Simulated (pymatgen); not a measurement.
# X-ray and neutron powder patterns of CuC₄N₂H₄Cl₂

CuC₄N₂H₄Cl₂, monoclinic, space group C2/m (No. 12); a = 11.990 Å, b = 6.857 Å, c = 3.706 Å and β = 95.9°. The two patterns below are simulations from the same structure, for Cu Kα radiation (1.5418 Å) and neutrons of 2.0775 Å (without magnetic scattering). The axis d doesn’t depend on the wavelength, so lines of the same planes stand at the same place.

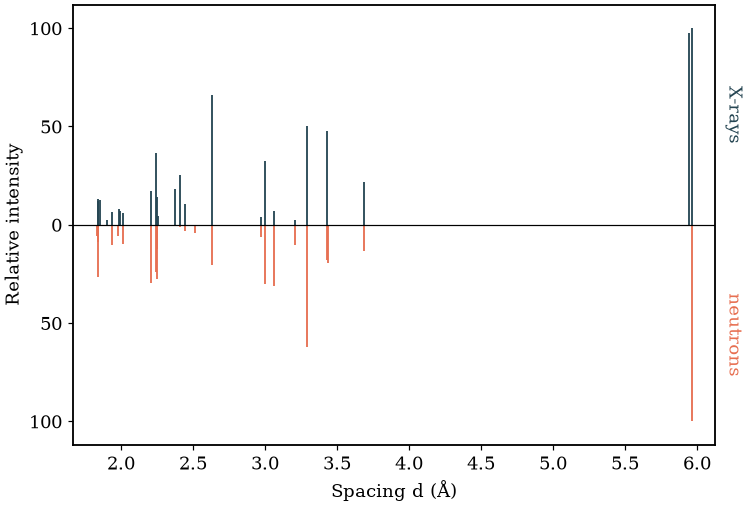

(200), at d = 5.963 Å, is the strongest line with both in the range shown. (311̄) goes from 66 % with X-rays to 21 % with neutrons. X-rays scatter from electrons, so Cu with 29 of them outweighs H with 1, and the atoms' scattering falls off towards small d. Neutrons scatter from nuclei, without such a fall-off, and with scattering lengths that have nothing to do with the number of electrons: 7.7 fm for Cu, 9.6 fm for Cl, 9.4 fm for N, 6.6 fm for C and −3.7 fm for H. The negative sign of H means a phase opposite to that of the other nuclei. Both patterns are scaled to their strongest line in the range shown, and some weak lines are left out.

Run times and hardware (pymatgen, CuH4C4N2Cl2), all on 1 thread of Arm Neoverse V2, shared host:

| run | wall time |
| --- | --- |
| X-ray powder pattern | 1.2 s |
| neutron powder pattern | 1.1 s |
